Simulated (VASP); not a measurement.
# Core-hole spectrum of Ta2N, part 3 of 3

Wanted: the near-edge structure of Ta2N. The cell has space group P-3m1, a computed entry that need not be the common form of this compound. The start is a computed cell from the Materials Project.

VASP 6.6.1, plane waves and PAW; the level of theory is named at each step.

Still holding for the runs below: The k-mesh is coarse for a metal.

So far. Step 3 (K edge, Wyckoff site N a, full hole, excited electron …): The smoothed xx curve reaches a tenth of its top at about 392 eV.

### 4. K edge, Wyckoff site N a, no hole (continued)

Level of this step: supercell core-hole method, PBE, no hole; plane waves and PAW (N, Ta_pv, N) (VASP).

OUTCAR, selected parts (step 4):

```text
 Found     10 irreducible k-points:

   NELECT =     108.0000    total number of electrons

 the core state eigenenergies are
   1-  1s   -371.2561
   2-  1s -67331.2454  2s -11557.0090  2p -10124.1858  3s  -2638.5479  3p  -2212.5901
       3d  -1716.3232  4s   -528.6163  4p   -388.9347  4d   -210.3270  4f    -12.9677
       5s    -61.1793
   3-  1s -67331.2455  2s -11557.0091  2p -10124.1858  3s  -2638.5479  3p  -2212.5901
       3d  -1716.3232  4s   -528.6164  4p   -388.9347  4d   -210.3271  4f    -12.9677
       5s    -61.1793
   4-  1s -67331.2454  2s -11557.0091  2p -10124.1858  3s  -2638.5479  3p  -2212.5901
       3d  -1716.3232  4s   -528.6164  4p   -388.9347  4d   -210.3270  4f    -12.9677
       5s    -61.1793
   5-  1s -67331.2454  2s -11557.0091  2p -10124.1858  3s  -2638.5479  3p  -2212.5901
       3d  -1716.3232  4s   -528.6164  4p   -388.9347  4d   -210.3270  4f    -12.9677
       5s    -61.1793
   6-  1s -67331.2454  2s -11557.0091  2p -10124.1858  3s  -2638.5479  3p  -2212.5901
       3d  -1716.3232  4s   -528.6164  4p   -388.9347  4d   -210.3270  4f    -12.9677
       5s    -61.1793
   7-  1s -67331.2454  2s -11557.0091  2p -10124.1858  3s  -2638.5479  3p  -2212.5901
       3d  -1716.3232  4s   -528.6164  4p   -388.9347  4d   -210.3270  4f    -12.9677
       5s    -61.1793
   8-  1s -67331.2454  2s -11557.0090  2p -10124.1858  3s  -2638.5479  3p  -2212.5901
       3d  -1716.3232  4s   -528.6163  4p   -388.9347  4d   -210.3270  4f    -12.9677
       5s    -61.1793
   9-  1s -67331.2455  2s -11557.0091  2p -10124.1858  3s  -2638.5479  3p  -2212.5901
       3d  -1716.3232  4s   -528.6164  4p   -388.9347  4d   -210.3271  4f    -12.9677
       5s    -61.1793
  10-  1s   -371.2561
  11-  1s   -371.2561
  12-  1s   -371.2561

 E-fermi :   7.4651

 k-point     1 :       0.0000    0.0000    0.0000
  band No.  band energies     occupation
    ...
     51       6.8122      2.00000
     52       7.2024      2.00000
     53       7.2024      2.00000
     54       7.2386      2.00000
     55       7.2401      2.00000
     56       7.7367      0.00000
     57       7.7439      0.00000
     58       7.7527      0.00000
     59       8.1823      0.00000
     60       8.1823      0.00000
    ...

 k-point     2 :       0.3333   -0.0000   -0.0000
  band No.  band energies     occupation
    ...
     50       5.6008      2.00000
     51       5.9204      2.00000
     52       6.2943      2.00000
     53       6.7516      2.00000
     54       7.4886      0.50567
     55       7.7430      0.00000
     56       8.1727      0.00000
     57       8.5192      0.00000
     58       8.5890      0.00000
     59       8.7935      0.00000
    ...

  Total       -2.8479900     -4.6074903     -0.9320727      0.0000000      0.5619261      0.0000000
  in kB      -27.9141261    -45.1595919     -9.1355641      0.0000000      5.5076308      0.0000000
  external PRESSURE =     -27.4030940 kB  Pullay stress =       0.0000000 kB

 POSITION                                       TOTAL-FORCE (eV/Angst)
 -----------------------------------------------------------------------------------
      1.55643     -2.69582     -4.86984         0.000000      0.000000      0.000000
      1.55643     -0.89861     -3.62944         0.000000      0.319186      0.051893
     -1.55643     -0.89861     -3.62944         0.000000      0.319187      0.051884
      3.11286     -3.59442     -3.62944        -0.000001      0.319186      0.051888
      0.00000     -3.59442     -3.62944         0.000001      0.319186      0.051888
     -0.00000     -1.79721     -6.11024         0.000001     -0.319186     -0.051888
      3.11286     -1.79721     -6.11024        -0.000001     -0.319186     -0.051888
      1.55643     -4.49303     -6.11024        -0.000000     -0.319186     -0.051893
      4.66929     -4.49303     -6.11024        -0.000000     -0.319187     -0.051884
      1.55643     -2.69582      0.00000         0.000000      0.000000      0.000000
      0.00000      0.00000     -4.86984         0.000000      0.000000      0.000000
      0.00000      0.00000      0.00000         0.000000      0.000000      0.000000
 -----------------------------------------------------------------------------------
    total drift:                               -0.000000      0.000000      0.000000

  FREE ENERGIE OF THE ION-ELECTRON SYSTEM (eV)
  ---------------------------------------------------
  free  energy   TOTEN  =      -137.5723888244 eV

  energy  without entropy=     -137.5689424082  energy(sigma->0) =     -137.57066562

[... 9 parts as in an earlier step ...]

[... 4 further parts left out ...]
```

Numbers from this step:

- free energy (TOTEN): -137.5724 eV
- energy at zero smearing: -137.5707 eV
- Fermi energy: 7.465 eV
- pressure: -2.740 GPa

The imaginary dielectric function times 10^5 has structure finer than the step of the table below, so its rows give means over 2.5 eV, whole bins alone (the curve runs from 388 to 433 eV). Peaks (eV: height): xx 393.69: 52.6, 397.86: 62.5, 402.82: 40.5, 405.60: 32.4, 416.75: 19.8, 419.30: 21.4; yy 393.53: 52.1, 397.48: 58.5, 402.58: 42.9, 405.60: 40.2, 417.83: 21.9; zz 395.16: 56.2, 399.95: 45.9, 402.66: 47.4, 407.85: 26.5, 414.35: 29.1, 416.36: 25.1, 418.45: 24.3.

Smoothed further by a Gaussian, to a width of roughly 1 to 1.2 eV in all; heights scale with one over the cell volume; the energy axis is the program's own, and the fall at its high end is where NBANDS ends. Imaginary dielectric function times 10^5 against photon energy; means over each step:

| photon energy (eV) | xx | yy | zz |
| --- | --- | --- | --- |
| 390.0 | 0.0338 | 0.0408 | 0.0476 |
| 392.5 | 23.5 | 24.8 | 19.6 |
| 395.0 | 43.7 | 42.0 | 50.1 |
| 397.5 | 47.8 | 48.3 | 40.5 |
| 400.0 | 32.4 | 32.8 | 35.5 |
| 402.5 | 35.5 | 36.2 | 39.8 |
| 405.0 | 26.8 | 27.8 | 15.1 |
| 407.5 | 22.3 | 21.0 | 21.3 |
| 410.0 | 14.6 | 14.7 | 19.8 |
| 412.5 | 10.8 | 10.8 | 11.8 |
| 415.0 | 12.0 | 11.6 | 23.2 |
| 417.5 | 16.4 | 18.6 | 21.6 |
| 420.0 | 12.8 | 11.6 | 9.39 |
| 422.5 | 0.189 | 0.256 | 0.116 |
| 425.0 | 0 | 0 | 0 |

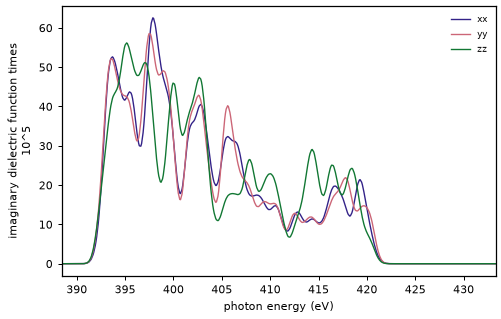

Imaginary dielectric function times 10^5 against photon energy.

The smoothed xx curve reaches a tenth of its top at about 392 eV.

### 5. Summary

This step: supercell core-hole method, PBE; plane waves and PAW (VASP 6.6.1).

No new run; the numbers come from the runs before.

Core-hole runs:

| site | hole | cost (core minutes) |
| --- | --- | --- |
| N a | full hole, excited electron kept | 3.33 |
| N a | no hole | 2.93 |

### 6. Summary of results

```yaml
k_edge_of_n_a_full_hole_excited_electron_kept: xx reaches a tenth of its top at 391.73 eV on the program's axis; share within the next 5 eV of the next 20 eV: 40 %
k_edge_of_n_a_no_hole: xx reaches a tenth of its top at 392.02 eV on the program's axis; share within the next 5 eV of the next 20 eV: 31 %
```

The N K edge, for light polarised along x, reaches a tenth of its top at 391.73 eV on the program's axis. That mark passes over any weaker pre-edge, and only dipole transitions enter. The electron from the core stays in the cell and fills some of the lowest empty states. Whether the program still counts those as final states wasn't checked, so features at and just under the onset are in doubt. Share of the first 20 eV of absorption that lies within 5 eV of the onset: 31 % with no hole and 40 % with full hole, excited electron kept. The hole draws weight to the edge. One site of the element was run (Wyckoff letter a). With 12 atoms and a 3×3×3 mesh the peak shapes still carry the imprint of the mesh, and the holes are close enough to feel one another. The fall at the high end is where NBANDS ends. The other core electrons stay frozen, so neither the program's energy axis nor the change of TOTEN is an excitation energy; spectra are aligned at the onset when set beside measurement. The atoms weren't relaxed and carry forces of up to 0.32 eV/Å at PBE in the cell without a hole, so the numbers belong to the given coordinates, and a relaxation would change them. Not tabulated here, as repeats of values shown or as unfit to read for their mesh, reference level or band range: core levels (K edge).

Wall times in the study that this comes from, which may hold more runs than are used here (VASP, PBE, Ta2N, 12 atoms, k-mesh 3×3×3, cutoff 400 eV), all on 8 MPI ranks of AMD EPYC 9R45 (Zen 5), shared host:

| run | wall time |
| --- | --- |
| SCF | 9.6 s |
| SCF and core-level spectrum, with a core hole | 25 s |
| SCF and core-level spectrum | 22 s |

[Lines on the potential files, build, host, timing and source positions are cut from VASP's logs without a mark.]

[Logs are printed without paths, hosts, clocks, repeated set-up lines and the standing remarks that a program may print on its own settings, such as how far it seeks lower states.]

[Hosts, paths, dates, database ids (printed as entryN), source tags and the programs' standing remarks are cut or masked in the printed files.]
